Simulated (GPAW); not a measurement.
# Electron bands of GeS

A single layer of GeS with a rectangular cell, 2.7 Å from its lowest to its highest nuclei, a = 3.646 Å and b = 4.299 Å in the plane. The bands below were taken from a PBE calculation by GPAW (a plane-wave cutoff of 450 eV). Dots are the computed points. Zero is the top of the valence band.

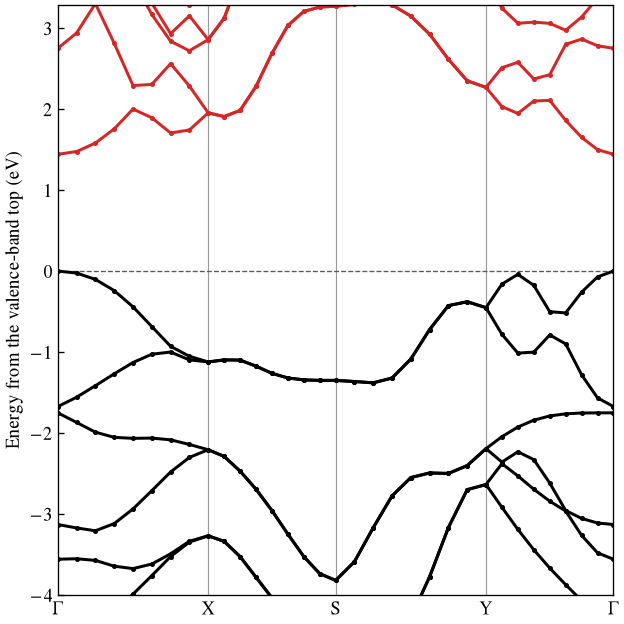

Both band edges lie at Γ on this path. The gap is 1.44 eV and direct on this path, to within 0.01 eV. Gaps from PBE tend to fall short of measured ones, often by a third or more. Spin–orbit coupling isn't included.

Wall times in the study that this comes from, which may hold more runs than are used here (GPAW, PBE, GeS, 4 atoms, cutoff 450 eV), all on 8 MPI ranks of Arm Neoverse V2, shared host:

| run | k-mesh | wall time |
| --- | --- | --- |
| SCF | 10×8×1 | 11 s |
| bands | – | 7.8 s |

Each time is that of one step. Some steps read the files of earlier runs, which need not all be listed here.
